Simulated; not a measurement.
# NH3 (triplet): one geometry, many settings

Aim: run NH3 (triplet) at one geometry under a spread of methods and options, and see what each costs and gives.

Method: the settings change from run to run; program: unnamed code, Gaussian basis.

14 further runs of the same task are left out: 4 that didn't finish, 10 set aside as unsound or not needed. Runs told in other sessions of the task aren't counted.

**1. The geometry**

The geometry is a PBE0/def2-TZVP stationary point (not a proven minimum) of the parent state, kept for this charge and spin.

4 atoms, charge 0, spin multiplicity 3.

Atoms are counted from 1 here; the program's logs count them from 0.

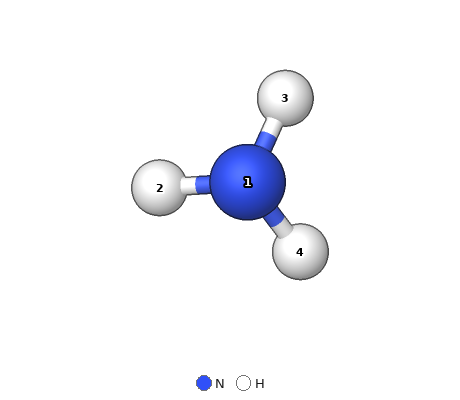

The geometry (nitrogen blue, hydrogen white); atoms are numbered from 1 in the order of the file.

Coordinates:

```xyz
4
H3N
N     0.00035   -0.00007   -0.06668
H     0.93853    0.01295    0.31373
H    -0.48260    0.80821    0.30551
H    -0.46075   -0.82018    0.30735
```

**2. HF (ROHF)/def2-mTZVP**

File in.yaml:

```yaml
crystal:
  periodic: [false, false, false]
  atoms:
    - {symbol: N, position_ang: [0.000346, -0.000071, -0.066679]}
    - {symbol: H, position_ang: [0.938533, 0.012953, 0.313733]}
    - {symbol: H, position_ang: [-0.482601, 0.808210, 0.305505]}
    - {symbol: H, position_ang: [-0.460745, -0.820176, 0.307354]}
basis:
  gaussian: {orbitals: def2-mTZVP}
magnetization: {spin_polarized: false, initial_magnetization: 2}
hamiltonian: {xc: hf, pseudopotentials: {relativity: scalar}}
scf: {lower_state_search: full}
output: {orbitals: {seedname: orbitals}}
```

On the command line:

```
> dft run in.yaml --threads 1 --pin off --events-out ev --progress --plain --max-ram 2393MiB
```

Output:

```text
Functional definition: HF
  name "HF"
  cite "Fock, Z. Phys. 61, 126 (1930) doi:10.1007/BF01340294"
  parent pbe
  exchange = exact_x
  correlation = 0
264 factors; integrals over basis functions are off by at most 1.0e-3 eV
mean field evaluation 1: about -1523.7330 eV, gradient 1.2e1 eV
mean field evaluation 2: about -1523.7311 eV, gradient 1.2e1 eV
mean field evaluation 4: about -1524.3110 eV, gradient 7.9e-1 eV
mean field evaluation 8: about -1524.3140 eV, gradient 6.1e-4 eV
mean field evaluation 16: about -1500.3355 eV, gradient 4.8e1 eV
mean field evaluation 32: about -1524.3012 eV, gradient 1.7e0 eV
mean field evaluation 64: about -1460.6287 eV, gradient 5.1e1 eV
mean field -1524.31404053 eV, -56.0175077725 hartree, gradient 2.2e-5 eV, S^2 2.000000; 5 other end points of the search recorded, 0 dependent functions left out
reference -1524.31404053 eV, -56.0175077725 hartree; 6, 4 occupied and 22, 24 virtual orbitals, 264 factors
Total energy: -1524.31404053 eV, -56.0175077725 hartree
Relativity: scalar
```

Run time: 0.24 s. Hardware: 1 thread of Arm Neoverse N1, shared host.

**3. NEVPT2(2,4)/cc-pVDZ**

Changes to in.yaml since step 2:

```diff
@@ -8,6 +8,5 @@
 basis:
-  gaussian: {orbitals: def2-mTZVP}
+  gaussian: {orbitals: cc-pVDZ}
 magnetization: {spin_polarized: false, initial_magnetization: 2}
-hamiltonian: {xc: hf, pseudopotentials: {relativity: scalar}}
-scf: {lower_state_search: full}
-output: {orbitals: {seedname: orbitals}}
+hamiltonian: {pseudopotentials: {relativity: scalar}}
+correlation: {method: sc_nevpt2, electrons: outside_noble_gas, active_space: {window: {electrons: 2, orbitals: 4}}}
```

The command is unchanged.

Output:

```text
Functional definition: HF
  name "HF"
  cite "Fock, Z. Phys. 61, 126 (1930) doi:10.1007/BF01340294"
  parent pbe
  exchange = exact_x
  correlation = 0
265 factors; integrals over basis functions are off by at most 1.3e-3 eV
mean field evaluation 1: about -1522.9907 eV, gradient 1.1e1 eV
mean field evaluation 2: about -1522.9913 eV, gradient 1.1e1 eV
mean field evaluation 4: about -1523.4370 eV, gradient 3.5e-1 eV
mean field evaluation 8: about -1523.4379 eV, gradient 2.4e-6 eV
mean field -1523.43792784 eV, -55.9853112249 hartree, gradient 8.9e-6 eV, S^2 2.000000; 0 other end points of the search recorded, 0 dependent functions left out
reference -1523.43792784 eV, -55.9853112249 hartree; 6, 4 occupied and 23, 25 virtual orbitals, 265 factors
state -1523.47451936 eV, -55.9866559382 hartree
state -1523.47451936 eV, -55.9866559382 hartree; corrected -1527.91647303 eV, -56.1498947247 hartree
Total energy: -1527.91647303 eV, -56.1498947247 hartree
Relativity: scalar
```

Wall time 0.39 s (1 thread of Arm Neoverse N1, shared host).

From the report: 16 determinants; active occupations 1.00, 1.00, 0.00, 0.00.

**4. CCSDT on UHF/6-31++G****

File in.yaml:

```yaml
crystal:
  periodic: [false, false, false]
  atoms:
    - {symbol: N, position_ang: [0.000346, -0.000071, -0.066679]}
    - {symbol: H, position_ang: [0.938533, 0.012953, 0.313733]}
    - {symbol: H, position_ang: [-0.482601, 0.808210, 0.305505]}
    - {symbol: H, position_ang: [-0.460745, -0.820176, 0.307354]}
basis:
  gaussian: {orbitals: "6-31++G**"}
magnetization: {spin_polarized: true, initial_magnetization: 2}
correlation: {method: ccsdt, electrons: outside_noble_gas}
```

Same command.

Output (excerpt; [...] marks lines left out):

```text
Functional definition: HF
  name "HF"
  cite "Fock, Z. Phys. 61, 126 (1930) doi:10.1007/BF01340294"
  parent pbe
[...]
636 factors; integrals over basis functions are off by at most 1.3e-7 eV
[...]
mean field -1524.11822528 eV, -56.0103116945 hartree, gradient 6.9e-6 eV, S^2 2.006094; 6 other end points of the search recorded, 0 dependent functions left out
determinant -1524.11822528 eV, -56.0103116945 hartree, with singles and doubles -1528.89687578 eV, -56.1859238613 hartree
determinant -1522.49657495 eV, -55.9507171442 hartree, with singles and doubles -1527.12756387 eV, -56.1209028480 hartree
determinant -1522.49549813 eV, -55.9506775718 hartree, with singles and doubles -1527.12649341 eV, -56.1208635094 hartree
determinant -1521.19116239 eV, -55.9027441176 hartree, with singles and doubles -1525.79825355 eV, -56.0720515949 hartree
1 core orbitals not correlated: weight in the atoms' cores, before any rotation towards them, 1.000 or more for the frozen orbitals, at most 0.000 for the correlated occupied ones
reference -1524.11822528 eV, -56.0103116945 hartree; 5, 3 occupied and 31, 33 virtual orbitals, 636 factors
second order -4.23640680 eV of doubles, -0.00000000 eV of singles
cycle   1  -4.62379016 eV  change   -3.9e-1 eV  update   4.9e-2
[...]
cycle  15  -4.88275780 eV  change   -2.8e-8 eV  update   1.7e-7
Total energy: -1529.00098308 eV, -56.1897497342 hartree
```

It took 8 s on 1 thread of Arm Neoverse N1, shared host.

From the report: ⟨S²⟩ of the determinant 2.006 (pure triplet: 2.00); correlation -4.8828 eV; T1 0.016; largest double amplitude 0.04.

**5. CCSDT on UHF/6-31++G****

Changes to in.yaml since step 4:

```diff
@@ -11 +11,2 @@
 correlation: {method: ccsdt, electrons: outside_noble_gas}
+scf: {lower_state_search: light}
```

Same command.

Output (excerpt; [...] marks lines left out):

```text
Functional definition: HF
  name "HF"
  cite "Fock, Z. Phys. 61, 126 (1930) doi:10.1007/BF01340294"
  parent pbe
[...]
636 factors; integrals over basis functions are off by at most 1.3e-7 eV
[...]
mean field -1524.11822528 eV, -56.0103116945 hartree, gradient 6.9e-6 eV, S^2 2.006094; 6 other end points of the search recorded, 0 dependent functions left out
determinant -1524.11822528 eV, -56.0103116945 hartree, with singles and doubles -1528.89687578 eV, -56.1859238613 hartree
determinant -1522.49657495 eV, -55.9507171442 hartree, with singles and doubles -1527.12756387 eV, -56.1209028480 hartree
determinant -1522.49549813 eV, -55.9506775718 hartree, with singles and doubles -1527.12649341 eV, -56.1208635094 hartree
determinant -1521.19116239 eV, -55.9027441176 hartree, with singles and doubles -1525.79825355 eV, -56.0720515949 hartree
1 core orbitals not correlated: weight in the atoms' cores, before any rotation towards them, 1.000 or more for the frozen orbitals, at most 0.000 for the correlated occupied ones
reference -1524.11822528 eV, -56.0103116945 hartree; 5, 3 occupied and 31, 33 virtual orbitals, 636 factors
second order -4.23640680 eV of doubles, -0.00000000 eV of singles
cycle   1  -4.62379016 eV  change   -3.9e-1 eV  update   4.9e-2
[...]
cycle  15  -4.88275780 eV  change   -2.8e-8 eV  update   1.7e-7
Total energy: -1529.00098308 eV, -56.1897497342 hartree
```

Wall time 8 s (1 thread of Arm Neoverse N1, shared host).

From the report: ⟨S²⟩ of the determinant 2.006 (pure triplet: 2.00); correlation -4.8828 eV; T1 0.016; largest double amplitude 0.04.

**6. CCSDT on ROHF/def2-SVP**

Changes to in.yaml since step 5:

```diff
@@ -8,5 +8,6 @@
 basis:
-  gaussian: {orbitals: "6-31++G**"}
-magnetization: {spin_polarized: true, initial_magnetization: 2}
+  gaussian: {orbitals: def2-SVP, fitting: {mean_field: def2-universal-jkfit}}
+magnetization: {spin_polarized: false, initial_magnetization: 2}
+hamiltonian: {pseudopotentials: {relativity: none}}
 correlation: {method: ccsdt, electrons: outside_noble_gas}
-scf: {lower_state_search: light}
+output: {forces: true}
```

Same command.

Output (excerpt; [...] marks lines left out):

```text
Functional definition: HF
  name "HF"
  cite "Fock, Z. Phys. 61, 126 (1930) doi:10.1007/BF01340294"
  parent pbe
[...]
131 factors; integrals over basis functions are off by at most 2.0e-1 eV
[...]
mean field -1521.41496452 eV, -55.9109686940 hartree, gradient 3.0e-6 eV, S^2 2.000000; 1 other end points of the search recorded, 0 dependent functions left out
determinant -1521.41496452 eV, -55.9109686940 hartree, with singles and doubles -1526.38774625 eV, -56.0937150520 hartree
determinant -1519.24702197 eV, -55.8312982746 hartree, with singles and doubles -1524.19082617 eV, -56.0129797281 hartree
1 core orbitals not correlated: weight in the atoms' cores, before any rotation towards them, 1.000 or more for the frozen orbitals, at most 0.000 for the correlated occupied ones
reference -1521.41496452 eV, -55.9109686940 hartree; 5, 3 occupied and 23, 25 virtual orbitals, 131 factors
second order -4.36404452 eV of doubles, -0.07374244 eV of singles
cycle   1  -4.83101786 eV  change   -3.9e-1 eV  update   4.4e-2
[...]
cycle  14  -5.08867768 eV  change    2.8e-7 eV  update   2.2e-7
[...]
Total energy: -1526.50364220 eV, -56.0979741497 hartree
Atom 0 at     0.000346    -0.000071    -0.066679 Å, force    -0.004150     0.000853     0.800069 eV/Å
Atom 1 at     0.938533     0.012953     0.313733 Å, force     3.173876     0.042315    -0.250260 eV/Å
Atom 2 at    -0.482601     0.808210     0.305505 Å, force    -1.621739     2.725914    -0.278024 eV/Å
Atom 3 at    -0.460745    -0.820176     0.307354 Å, force    -1.547986    -2.769082    -0.271785 eV/Å
Dipole moment:     0.000936    -0.000192    -0.180217 e Å
```

Wall time 19 s (1 thread of Arm Neoverse N1, shared host); peak memory 0.25 GiB.

From the report: correlation -5.0887 eV; T1 0.012; largest double amplitude 0.03.

**7. All runs side by side**

| level | correlated | functions | energy (eV) | time |
| --- | --- | --- | --- | --- |
| HF (ROHF)/def2-mTZVP (relativity set) |  | 28 | -1524.3140 | 0.24 s |
| NEVPT2(2,4)/cc-pVDZ (relativity set) | outside noble gas | 29 | -1527.9165 | 0.39 s |
| CCSDT on UHF/6-31++G** | outside noble gas | 37 | -1529.0010 | 8 s |
| CCSDT on UHF/6-31++G** | outside noble gas | 37 | -1529.0010 | 8 s |
| CCSDT on ROHF/def2-SVP | outside noble gas | 29 | -1526.5036 | 19 s |

**8. Summary of results**

| quantity | value |
| --- | --- |
| runs | 5 |
| quickest | HF (ROHF)/def2-mTZVP (relativity set), 0.24 s |
| slowest | CCSDT on ROHF/def2-SVP, 19 s |

In words: Total energies in different bases, with other cores or another treatment of relativity can't be set against each other. CCSDT on ROHF/def2-SVP took 79 times as long as HF (ROHF)/def2-mTZVP (relativity set); the jobs differ in more than the method.
